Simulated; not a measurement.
# How the lattice of RbBr takes up heat

RbBr (space group Fm3̄m, No. 225); a = 6.854 Å. The phonons behind the curve were computed with PBE by linear response on a 4 × 4 × 4 mesh of wavevectors (a plane-wave cutoff of 420 eV and 8 × 8 × 8 k-points).

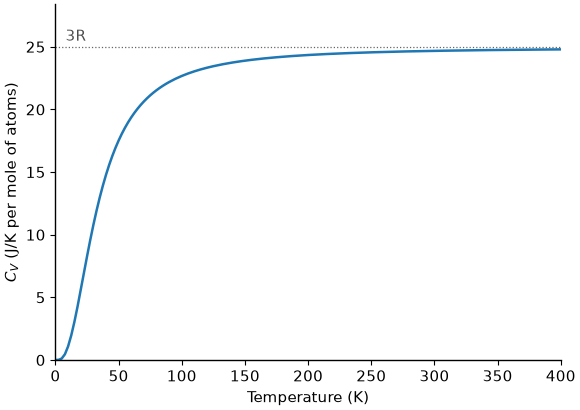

At 300 K the heat capacity is 24.7 J/K per mole of atoms, 99 % of the classical 3R = 24.9. It passes half of the classical value at 34 K. The highest phonon frequency is 126 cm⁻¹, which corresponds to 182 K: far below that temperature the stiffest modes are hardly excited. All of this is harmonic, at constant volume.

The run (DFPT phonons, PBE, RbBr, 2 atoms, k-mesh 8×8×8, cutoff 420 eV, q-mesh 4×4×4) took 84 s on 4 threads of Arm Neoverse V2, shared host.
